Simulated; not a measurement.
# ESR parameters of CoH4Cl2O2

Aim: the g tensor that the resonance of CoH4Cl2O2 should show and the anisotropy of its spins, with the hyperfine coupling at the magnetic ion.

Program: an electronic-structure code. Level of theory: DFT, PBE+U, plane-wave PAW, PAW set soft_2, collinear spin, scalar-relativistic. Results are calculated unless marked as measured.

In doubt: warnings of the run leave room for a lower electronic state (step 2), so energies may not be the lowest and differences between runs may mislead; on Fe and Co compounds r2SCAN can change the orbital order between nearby geometries, unless the shell is half filled (in some of the runs), which bears on forces and vibrations.

## (1) Set-up

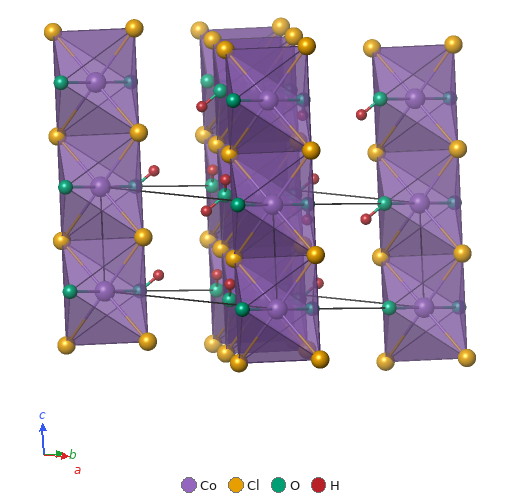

Start, viewed slightly off an axis; cobalt purple, chlorine orange, oxygen teal, hydrogen red. 1×1×2 cells are drawn. This picture shows the conventional cell, with its axes. Some periodic images of atoms are drawn too.

The structure is an entry of the Crystallography Open Database.

The primitive cell that is run holds one Co ion, whose images are parallel to it.

## (2) Spin density and spin-orbit coupling

One collinear run gives the spin density, also at the nuclei; a second pass then couples the two spin channels by spin-orbit coupling for several directions of the moment, which gives orbital moments and direction energies. U = 4 eV on Co is meant to offset the tendency of semilocal functionals to spread the spin.

The input, input.yaml:

```yaml
crystal:
  lattice:
    - [3.63945, -4.27665, 0.0]
    - [3.63945, 4.27665, 0.0]
    - [-0.4707353917, 0.0, 3.5374163101]
  atoms:
    - { symbol: Co, position: [0.0, 0.0, 0.0], spin: 3.0 }
    - { symbol: Cl, position: [0.7627, 0.7627, 0.4418] }
    - { symbol: Cl, position: [0.2373, 0.2373, 0.5582] }
    - { symbol: O, position: [0.2378, 0.7622, 0.0] }
    - { symbol: O, position: [0.7622, 0.2378, 0.0] }
    - { symbol: H, position: [0.36, 0.76, 0.16] }
    - { symbol: H, position: [0.24, 0.64, 0.84] }
    - { symbol: H, position: [0.64, 0.24, 0.84] }
    - { symbol: H, position: [0.76, 0.36, 0.16] }
magnetization:
  spin_polarized: true
kpoints:
  mp_grid: { grid: [3, 3, 5] }
scf:
  lower_state_search: "off"
  occupations: { method: fermi_dirac, width: 0.01 }
hamiltonian:
  xc: pbe
  hubbard: [{ species: Co, l: d, u_eff: 4 }]
output:
  efg:
    contact_densities: true
    quadrupole_moments_barn: { Co: 0.42, Cl: -0.08112, O: -0.02558, H: 0.00285783 }
  forces: true
  eigenstates:
    nscf_kmesh: { grid: [3, 3, 5] }
    top_band: c58
    magnetocrystalline_anisotropy:
      directions:
# [... lines on directions and stored grids left out ...]
```

Run with:

```
$ dft run input.yaml --threads 2 --pin off --max-ram 5120MiB --backend cpu --events-out ev --progress --plain --runs-dir out
```

Numbers of over 12 decimals in the logs are rounded to 6 here.

Output:

```text
[...]
Engine: dft, x86_64-unknown-linux-gnu
Pseudopotentials: kind: paw
Pseudopotential: Co, paw, valence charge 17, recommended cutoff 420 eV (normal), Co.paw
Pseudopotential: Cl, paw, valence charge 7, recommended cutoff 420 eV (normal), Cl.paw
Pseudopotential: O, paw, valence charge 6, recommended cutoff 420 eV (normal), O.paw
Pseudopotential: H, paw, valence charge 1, recommended cutoff 420 eV (normal), H.paw
Functional definition: PBE
  parameter kappa = 0.804
  parameter beta = 0.066725
  exchange = pbe_x(kappa = kappa, mu = beta*pi^2/3)
  correlation = pbe_c(beta = beta)
Crystal: 9 atoms, lattice volume = 110.117 Å³
Basis set: ecut = 420 eV, 2147 PW (Γ), exchange–correlation on 80×80×48 points (8 copies of the dense FFT grid, shifted against one another)
Bands: 34, of which v1, the nominal top of the filled ones, is band 24 counted from 1 (23 counted from 0)
Symmetry: 4 space group operations
Space group: C2/m (ITA 12), of the structure as read, at distance tolerance 4.8e-5 Å
Magnetic group: BNS 12.58 (UNI 65), of the structure as read, at distance tolerance 4.8e-5 Å
k-points: 16 of 45
Non-local potential: Co, projectors of the file, l = 0: 3, l = 1: 2, l = 2: 3, l = 3: 1
Non-local potential: Cl, projectors of the file, l = 0: 2, l = 1: 2, l = 2: 2
Non-local potential: O, projectors of the file, l = 0: 2, l = 1: 2, l = 2: 1
Non-local potential: H, projectors of the file, l = 0: 2, l = 1: 1
PAW form: soft (Blöchl's): semilocal exchange-correlation on the pseudo side does not see the compensation charge
PAW one-centre angular grid: Co, 590 points (default); XC on 64 Gauss nodes
PAW one-centre angular grid: Cl, 110 points (default); XC on 64 Gauss nodes
PAW one-centre angular grid: O, 110 points (default); XC on 64 Gauss nodes
PAW one-centre angular grid: H, 110 points (default); XC on 64 Gauss nodes
Initial density: superposition of atomic densities (chi_scale 0.1, normalization cell, long waves kept (reshape's long-wave potential 0.18 eV rms))
Starting moments: Σ|m| = 3 μB on 1 of 9 sites
Initial wavefunctions: pseudopotential atomic-orbital guess
Functional: x = pbe(κ = 0.804, μ = 0.219515), c = pbe(β = 0.066725)
SCF iter   1: F=—  HF=-8506.209162 eV  |F-HF|=—  |Δ(HF+E_count)|=         —  Δρ=3.26e-1 (↑8.70e-2 ↓3.26e-1)  dr2=1.73e2  dr2_m=1.62e1  M=0.189 μB ∫|m|=0.221 μB  β_m=0.30  ethr=3.10e-3  ⟨swp⟩=6.5  Hψ=5339  notcnv=0
preconditioner: auto → Kerker (q_TF=auto, 2.367 Å⁻¹)  [metal: Δε(μ)=0.004 eV  Ē_g=15.082 eV  σ=0.010 eV  W_gap=0.11  n_scr=28 (ndim 8)  ℏωp=20.9 eV  f_vac=0.014  D(μ)=11.12/eV (n_scr^D=148)]
spin=Collinear: Kerker preconditioning applied to the charge; magnetization (m = ρ↑ − ρ↓) channel mixes plain (no charge-response kernel on spin).
SCF iter   2: F=—  HF=-8484.119787 eV  |F-HF|=—  |Δ(HF+E_count)|=    2.21e1  Δρ=6.11e-2 (↑5.88e-2 ↓6.11e-2)  dr2=7.35e0  dr2_m=4.81e-1  M=3.000 μB ∫|m|=3.019 μB  β_m=0.30  ethr=3.10e-3  ⟨swp⟩=4.0  Hψ=3032  notcnv=0  defer=119
preconditioner: auto → Resta (q_TF=auto, 2.367 Å⁻¹)  ε∞=3.5  [insulator: Δε(μ)=0.120 eV  Ē_g=13.264 eV  σ=0.010 eV  W_gap=0.99  n_scr=28 (ndim 8)  ℏωp=20.9 eV  f_vac=0.000  D(μ)=0.06/eV (n_scr^D=0)  ε∞_Penn≈3.5]
spin=Collinear: Resta preconditioning applied to the charge; magnetization (m = ρ↑ − ρ↓) channel mixes plain (no charge-response kernel on spin).
SCF iter   3: F=—  HF=-8482.854045 eV  |F-HF|=—  |Δ(HF+E_count)|=    1.27e0  Δρ=4.00e-2 (↑3.01e-2 ↓4.00e-2)  dr2=2.87e0  dr2_m=3.04e-1  M=3.000 μB ∫|m|=3.018 μB  β_m=0.30  ethr=3.10e-3  ⟨swp⟩=2.8  Hψ=2363  notcnv=0  defer=131
Mixer restart at iter 3: flushing history
spin-set hold released at iteration 3 (the charge has settled, or the pull on large starting moments outlasts its swing): the magnetisation degrees of freedom join the quasi-Newton model from the next iteration; the mixer history was flushed
SCF iter   4: F=—  HF=-8482.927857 eV  |F-HF|=—  |Δ(HF+E_count)|=   7.38e-2  Δρ=2.89e-2 (↑1.89e-2 ↓2.89e-2)  dr2=1.36e0  dr2_m=1.38e-1  M=3.000 μB ∫|m|=3.021 μB  β_m=0.62  ethr=3.10e-3  ⟨swp⟩=2.0  Hψ=1756  notcnv=0  defer=164
SCF iter   5: F=—  HF=-8483.640996 eV  |F-HF|=—  |Δ(HF+E_count)|=   7.13e-1  Δρ=1.39e-2 (↑6.04e-3 ↓1.39e-2)  dr2=2.82e-1  dr2_m=1.97e-2  M=3.000 μB ∫|m|=3.034 μB  β_m=0.73  ethr=2.88e-3  ⟨swp⟩=3.2  Hψ=1990  notcnv=0  defer=164
SCF iter   6: F=—  HF=-8483.666379 eV  |F-HF|=—  |Δ(HF+E_count)|=   2.54e-2  Δρ=6.12e-3 (↑6.12e-3 ↓4.21e-3)  dr2=5.17e-2  dr2_m=1.52e-3  M=3.000 μB ∫|m|=3.029 μB  β_m=0.69  ethr=5.99e-4  ⟨swp⟩=3.0  Hψ=2351  notcnv=0  defer=168
SCF iter   7: F=—  HF=-8483.653343 eV  |F-HF|=—  |Δ(HF+E_count)|=   1.30e-2  Δρ=2.50e-3 (↑2.50e-3 ↓1.94e-3)  dr2=1.03e-2  dr2_m=4.74e-4  M=3.000 μB ∫|m|=3.030 μB  β_m=0.71  ethr=1.10e-4  ⟨swp⟩=2.2  Hψ=1798  notcnv=0  defer=168
SCF iter   8: F=—  HF=-8483.652914 eV  |F-HF|=—  |Δ(HF+E_count)|=   4.29e-4  Δρ=9.51e-4 (↑9.51e-4 ↓8.77e-4)  dr2=1.47e-3  dr2_m=1.35e-4  M=3.000 μB ∫|m|=3.029 μB  β_m=0.86  ethr=2.18e-5  ⟨swp⟩=2.3  Hψ=1785  notcnv=0  defer=168
SCF iter   9: F=—  HF=-8483.654880 eV  |F-HF|=—  |Δ(HF+E_count)|=   1.97e-3  Δρ=6.33e-4 (↑1.92e-4 ↓6.33e-4)  dr2=2.15e-4  dr2_m=8.89e-5  M=3.000 μB ∫|m|=3.029 μB  β_m=0.93  ethr=3.13e-6  ⟨swp⟩=2.1  Hψ=1979  notcnv=0  defer=168
[...]
SCF iter  35: F=—  HF=-8483.639440 eV  |F-HF|=—  |Δ(HF+E_count)|=   9.01e-5  Δρ=1.70e-4 (↑1.67e-5 ↓1.70e-4)  dr2=7.27e-6  dr2_m=7.17e-6  M=3.000 μB ∫|m|=3.028 μB  β_m=0.99  ethr=2.97e-8  ⟨swp⟩=2.0  Hψ=1552  notcnv=0  defer=165
SCF iter  36: F=—  HF=-8483.639441 eV  |F-HF|=—  |Δ(HF+E_count)|=   7.48e-7  Δρ=1.63e-4 (↑1.37e-5 ↓1.63e-4)  dr2=6.60e-6  dr2_m=6.62e-6  M=3.000 μB ∫|m|=3.028 μB  β_m=0.99  ethr=1.55e-8  ⟨swp⟩=1.0  Hψ=924  notcnv=0  defer=165
SCF iter  37: F=—  HF=-8483.639543 eV  |F-HF|=—  |Δ(HF+E_count)|=   1.03e-4  Δρ=1.14e-4 (↑2.34e-5 ↓1.14e-4)  dr2=3.85e-6  dr2_m=3.14e-6  M=3.000 μB ∫|m|=3.028 μB  β_m=0.18  ethr=1.41e-8  ⟨swp⟩=2.5  Hψ=1694  notcnv=0  defer=165
SCF iter  38: F=—  HF=-8483.639493 eV  |F-HF|=—  |Δ(HF+E_count)|=   5.00e-5  Δρ=1.01e-4 (↑1.89e-5 ↓1.01e-4)  dr2=2.62e-6  dr2_m=2.51e-6  M=3.000 μB ∫|m|=3.028 μB  β_m=0.29  ethr=8.18e-9  ⟨swp⟩=2.4  Hψ=1706  notcnv=0  defer=165
SCF iter  39: F=—  HF=-8483.639313 eV  |F-HF|=—  |Δ(HF+E_count)|=   1.81e-4  Δρ=7.47e-5 (↑8.37e-6 ↓7.47e-5)  dr2=1.44e-6  dr2_m=1.38e-6  M=3.000 μB ∫|m|=3.028 μB  β_m=0.49  ethr=5.58e-9  ⟨swp⟩=3.2  Hψ=2203  notcnv=0  defer=165
SCF iter  40: F=—  HF=-8483.639144 eV  |F-HF|=—  |Δ(HF+E_count)|=   1.69e-4  Δρ=5.83e-5 (↑3.57e-6 ↓5.83e-5)  dr2=9.22e-7  dr2_m=8.56e-7  M=3.000 μB ∫|m|=3.028 μB  β_m=0.77  ethr=3.06e-9  ⟨swp⟩=4.0  Hψ=2697  notcnv=0  defer=165
SCF iter  41: F=—  HF=-8483.639120 eV  |F-HF|=—  |Δ(HF+E_count)|=   2.40e-5  Δρ=2.11e-5 (↑4.83e-6 ↓2.11e-5)  dr2=1.28e-7  dr2_m=1.12e-7  M=3.000 μB ∫|m|=3.028 μB  β_m=0.89  ethr=1.96e-9  ⟨swp⟩=3.2  Hψ=2157  notcnv=0  defer=165
SCF iter  42: F=—  HF=-8483.639116 eV  |F-HF|=—  |Δ(HF+E_count)|=   3.63e-6  Δρ=1.00e-5 (↑3.22e-6 ↓1.00e-5)  dr2=5.01e-8  dr2_m=2.18e-8  M=3.000 μB ∫|m|=3.028 μB  β_m=0.94  ethr=2.13e-10  ⟨swp⟩=18.2  Hψ=10041  notcnv=0
SCF iter  43: F=—  HF=-8483.639116 eV  |F-HF|=—  |Δ(HF+E_count)|=   1.43e-8  Δρ=9.81e-6 (↑4.50e-7 ↓9.81e-6)  dr2=2.35e-8  dr2_m=2.42e-8  M=3.000 μB ∫|m|=3.028 μB  β_m=0.97  ethr=1.07e-10  ⟨swp⟩=10.0  Hψ=6894  notcnv=0
SCF iter  44: F=-8483.639116 eV  HF=-8483.639116 eV  |F-HF|=3.71e-9  |Δ(HF+E_count)|=   1.27e-8  Δρ=2.37e-6 (↑5.70e-7 ↓2.37e-6)  dr2=2.28e-9  dr2_m=1.32e-9  M=3.000 μB ∫|m|=3.028 μB  ethr=5.00e-11  ⟨swp⟩=8.7  Hψ=5985  notcnv=0
The SCF converged. Along the directions that its mixing steps explored, a Ritz value of the dielectric operator 1 − χ₀K read negative at each of the last 4 readings (its real part and the size of its imaginary part sum to between -0.042 and -0.041).
SCF 1 converged in 44 iterations: F = -8483.639116 eV  dr2 = 2.28e-9
  greatest PAW one-centre occupation: 1.003 electrons in one spin orbital (limit 2), on the Co atom at site 0 (counted from 0), in its partial waves of l = 1
NSCF: frozen V_eff on 16 k-points
Magnetocrystalline anisotropy: 0 of 16 k-points coupled
Magnetocrystalline anisotropy: 16 of 16 k-points coupled
No search for a lower state was made along the close's negative reading: the deck asks for none (scf.lower_state_search: off) (following: asked_to_warn; scf.lower_state_search in the input reference).
SCF converged after 44 iterations
Magnetization: 3.0000 μB (25.0000 up, 22.0000 down)
Absolute magnetization: 3.0282 μB (∫|ρ↑−ρ↓|, with the PAW one-centre terms)
Spin contamination: 0.0038 ħ² per cell (⟨S²⟩ above its minimum at these occupations)
Per-site moments (μB) at R_I (Å): [(2.547849, 0.839015), (0.071158, 0.986825), (0.071158, 0.986825), (0.012322, 0.353405), (0.012322, 0.353405), (0.000455025, 0.353405), (0.000455025, 0.353405), (0.000455025, 0.353405), (0.000455025, 0.353405)]
Free energy (F): -8483.639116 eV
Harris-Foulkes:  -8483.639116 eV  (|F-HF|=3.71e-9)
Internal energy: -8483.639116 eV  (E = F + TS)
E sigma→0 (E₀):  -8483.639116 eV
Fermi energy:    3.784930 eV
[...]
--- Forces (eV/Å), atoms counted from 1 ---
  atom   1  Co     0.00000000     0.00000000     0.00000000
  atom   2  Cl    -0.04212287     0.00000000    -0.10876410
  atom   3  Cl     0.04212287     0.00000000     0.10876410
  atom   4  O      0.00000000     9.15029730     0.00000000
  atom   5  O      0.00000000    -9.15029730     0.00000000
  atom   6  H      4.02953377    -4.69807892     6.02075733
  atom   7  H     -4.02953377    -4.69807892    -6.02075733
  atom   8  H     -4.02953377     4.69807892    -6.02075733
  atom   9  H      4.02953377     4.69807892     6.02075733
  max |Σ_I F_I| component: 1.78e-15 eV/Å
--- PAW observables at the nuclei: V_zz in 10²¹ V/m², potentials from the cell's mean, atoms counted from 1 ---
  atom   1  Co V_zz =   -23.424203   η = 0.1826   by run symmetry: allowed   C_q = -237.8858 MHz
            electrostatic potential = -3376.908029 V   contact ρ = 114673.185336 e/Å³   contact ρ_s (e/Å³): all electrons -3.091149, valence +3.826035
  atom   2  Cl V_zz =    -6.908192   η = 0.0900   by run symmetry: allowed   C_q = +13.5502 MHz
            electrostatic potential = -1773.004515 V   contact ρ = 24094.313282 e/Å³   contact ρ_s (e/Å³): all electrons +0.733844, valence +0.752653
  atom   3  Cl V_zz =    -6.908192   η = 0.0900   by run symmetry: allowed   C_q = +13.5502 MHz
            electrostatic potential = -1773.004515 V   contact ρ = 24094.313282 e/Å³   contact ρ_s (e/Å³): all electrons +0.733844, valence +0.752653
  atom   4  O  V_zz =   -14.474407   η = 0.4586   by run symmetry: allowed   C_q = +8.9527 MHz
            electrostatic potential = -616.976371 V   contact ρ = 2152.732887 e/Å³   contact ρ_s (e/Å³): all electrons +0.657713, valence +0.693163
  atom   5  O  V_zz =   -14.474407   η = 0.4586   by run symmetry: allowed   C_q = +8.9527 MHz
            electrostatic potential = -616.976371 V   contact ρ = 2152.732887 e/Å³   contact ρ_s (e/Å³): all electrons +0.657713, valence +0.693163
[...]
atom   9  H  V_zz =    +9.097521   η = 0.0912   by run symmetry: allowed   C_q = +0.6287 MHz
            electrostatic potential = -35.231429 V   contact ρ = 3.872826 e/Å³   contact ρ_s (e/Å³): all electrons +0.002928, valence +0.002898
--- Band table (eV; the first three rows and the last of 32) ---
[...]
Occupation matrices written to <dir>
```

It took 52 s on 2 threads of Intel Xeon Platinum 8488C (Sapphire Rapids), shared host; peak memory 0.6 GiB.

The cell carries 3.00 μB, S = 3/2 on each ion. Co (atom 1) has 2 O + 4 Cl at 2.03 to 2.49 Å round it and 2.55 μB in its sphere.

Energies and orbital moments by direction:

```
direction  energy (meV)  orbital moment (μB)  on atom 1 (μB)
  [1 0 0]        0.0000               0.1616          0.1610
  [0 1 0]       -1.8117               0.2464          0.2488
  [0 0 1]        1.1760               0.0874          0.0863
  [1 1 0]       -0.9045               0.2038          0.2047
  [1 0 1]        2.7604               0.0238          0.0214
  [0 1 1]       -0.3276               0.1670          0.1677
  [1 1 1]        1.2169               0.0982          0.0974
```

With g(n) = 2.0023 + L(n)/S, L and S summed over the cell's ions (S = 3/2), fitted to a symmetric tensor and averaged over the point group, the principal values are:

```
     g  axis x  axis y  axis z
2.0138    0.57    0.00    0.82
2.1568    0.82    0.00   -0.57
2.1665    0.00    1.00    0.00
```

The direction energies per ion, fitted to a tensor and divided by S(S − 1/2), give D = +24.6 cm⁻¹ (+736 GHz), E = +0.414 cm⁻¹ (+12.4 GHz).

Contact couplings, A_iso = (4μ₀/3h) μB g_N μN ρ_s(0)/2S, with the ion's S:

```
atom  nucleus  atoms with this value  A_iso (MHz)
   1     ⁵⁹Co                      1       -161.3
   4      ¹⁷O                      2        -19.7
   2     ³⁵Cl                      2         15.9
   6       ¹H                      4          0.6
```

The ion's own value rests on core polarisation and comes out too small in this program at this level.

## (3) The ladder

No level is known beforehand to be right for these quantities, so the functional, U and numerical settings are varied. All functionals run on PAW datasets made for PBE.

Times are on 2 threads of Intel Xeon Platinum 8488C (Sapphire Rapids), shared host.

```
                         run   mesh  time  moment (μB)      g₁      g₂      g₃  D (MHz)  A_iso ⁵⁹Co (MHz)  A_iso ¹⁷O (MHz)
               PBE+U Co 4 eV  3×3×5  52 s         3.00  2.0138  2.1568  2.1665    7.4e5            -161.3            -19.7
                         PBE  3×3×5  38 s         3.00  2.0565  2.1311  2.1365    5.0e5            -161.7            -23.2
                      r2SCAN  3×3×5  41 s         3.00  2.0418  2.0650  2.0688    2.0e5            -138.2            -21.6
PBE+U Co 4 eV, cutoff 350 eV  3×3×5  49 s         3.00  2.0753  2.1314  2.1356    3.0e5            -158.6            -17.8
            PBEsol+U Co 4 eV  3×3×5  67 s         3.00  2.0800  2.1768  2.1778    4.2e5            -166.8            -18.2
```

## (4) A poor choice and what it does

One setting is now spoilt on purpose, to see whether the program objects and how far the results move.

Edit input.yaml of step 2 so:

```diff
@@ -21,3 +21,3 @@
   lower_state_search: "off"
-  occupations: { method: fermi_dirac, width: 0.01 }
+  occupations: { method: fermi_dirac, width: 0.4 }
 hamiltonian:
```

Output:

```text
[...]
band count auto-derived: 38 (N_el = 47.0; filled up to band 24; 34 by the electrons, moments and atoms)
[...]
Crystal: 9 atoms, lattice volume = 110.117 Å³
Basis set: ecut = 420 eV, 2147 PW (Γ), exchange–correlation on 80×80×48 points (8 copies of the dense FFT grid, shifted against one another)
Bands: 38, of which v1, the nominal top of the filled ones, is band 24 counted from 1 (23 counted from 0)
[... 1 set-up line as in the run before ...]
[...]
k-points: 16 of 45
[...]
Starting moments: Σ|m| = 3 μB on 1 of 9 sites
[...]
SCF iter   1: F=—  HF=-8507.616200 eV  |F-HF|=—  |Δ(HF+E_count)|=         —  Δρ=3.27e-1 (↑8.67e-2 ↓3.27e-1)  dr2=1.73e2  dr2_m=1.63e1  M=0.149 μB ∫|m|=0.173 μB  β_m=0.30  ethr=3.10e-3  ⟨swp⟩=7.8  Hψ=6273  notcnv=0
[...]
--- Forces (eV/Å), atoms counted from 1 ---
  atom   1  Co     0.00000000     0.00000000     0.00000000
  atom   2  Cl    -0.02397417     0.00000000     0.01256355
  atom   3  Cl     0.02397417     0.00000000    -0.01256355
  atom   4  O      0.00000000     9.02156220     0.00000000
  atom   5  O      0.00000000    -9.02156220     0.00000000
  atom   6  H      3.95459465    -4.70119903     6.04967705
  atom   7  H     -3.95459465    -4.70119903    -6.04967705
  atom   8  H     -3.95459465     4.70119903    -6.04967705
  atom   9  H      3.95459465     4.70119903     6.04967705
  max |Σ_I F_I| component: 8.88e-16 eV/Å
[...]
atom   1  Co V_zz =   -13.685853   η = 0.0455   by run symmetry: allowed   C_q = -138.9874 MHz
[...]
atom   2  Cl V_zz =    -6.814069   η = 0.2501   by run symmetry: allowed   C_q = +13.3656 MHz
[...]
atom   3  Cl V_zz =    -6.814069   η = 0.2501   by run symmetry: allowed   C_q = +13.3656 MHz
[...]
--- Band table (eV; the first three rows and the last of 32) ---
[...]
Occupation matrices written to <dir>
[key lines of the parts left out:]
SCF converged after 39 iterations
Magnetization: 2.9623 μB (24.9812 up, 22.0188 down)
Free energy (F): -8483.715799 eV
Fermi energy:    3.819120 eV
```

Elapsed: 80 s, on 2 threads; peak memory 0.56 GiB.

The run ends without an error, and it is unsound (the smearing spills electrons over the gap and shrinks the moment): g averages 2.1167 against 2.1124 and A_iso on Co (atom 1) is -158.9 MHz against -161.3. The fix: use a width of about 0.01 eV.

## (5) Results

```yaml
spin: S = 3/2 on Co (as for Co²⁺ high-spin d⁷), 2 O + 4 Cl at 2.03 to 2.49 Å
g: 2.0138, 2.1568, 2.1665
d: +24.6 cm⁻¹ (+736 GHz)
e: +0.414 cm⁻¹ (+12.4 GHz)
a_iso_on_co_atom_1: -161.3 MHz (⁵⁹Co)
a_iso_on_o_atom_4: -19.7 MHz (¹⁷O)
a_iso_on_cl_atom_2: 15.9 MHz (³⁵Cl)
a_iso_on_h_atom_6: 0.6 MHz (¹H)
```

What this shows: As a paramagnet of local spins, CoH4Cl2O2 has S = 3/2 on each ion and g = 2.0138, 2.1568, 2.1665, with D = +24.6 cm⁻¹ (+736 GHz) (PBE+U Co 4 eV); the run puts the contact coupling on Co at -161 MHz. The shift is positive: in a shell more than half full the orbital moment adds to the spin. D > 0: the spin prefers the plane across the main axis. The mean g shift is +0.106 at U = 0 eV and +0.110 at U = 4 eV. The run with cutoff 350 eV moves g by 0.0615. Over the levels the principal g values move by up to 0.1118. Over the levels whose D holds up it spans +6.76 cm⁻¹ (+203 GHz) to +24.6 cm⁻¹ (+736 GHz). Forces of up to 9.2 eV/Å remain on the given positions, so the site's shape, and with it g and the couplings, may be off. Orbital moments are counted in the atomic spheres alone, and such calculations usually give late ions like this one too small a g shift. The contact coupling of a d ion comes from core polarisation, which the runs underestimate, at times by more than half, by the functional and perhaps by the program's treatment of the core; the orbital part of the hyperfine coupling isn't included. Octahedral Co²⁺ has an unquenched orbital moment; its EPR is read with an effective spin 1/2, which this calculation doesn't give. The parallel pattern is a device, not a claim about the crystal's order. In it the couplings also hold the fields sent by neighbouring ions, which cancel in part in other patterns, so they aren't those of a dilute ion. In a concentrated magnet the direction energies also hold anisotropic exchange.

[Logs are printed without paths, hosts, clocks, repeated set-up lines and the standing remarks that a program may print on its own settings, such as how far it seeks lower states.]

[Hosts, paths, dates, database ids (printed as entryN), source tags and the programs' standing remarks are cut or masked in the printed files.]

[A later check with an all-electron program, on Mn²⁺ in one crystal, gave about the same coupling, so for Mn the shortfall against experiment is probably not the program's treatment of the core; other ions were not checked so.]
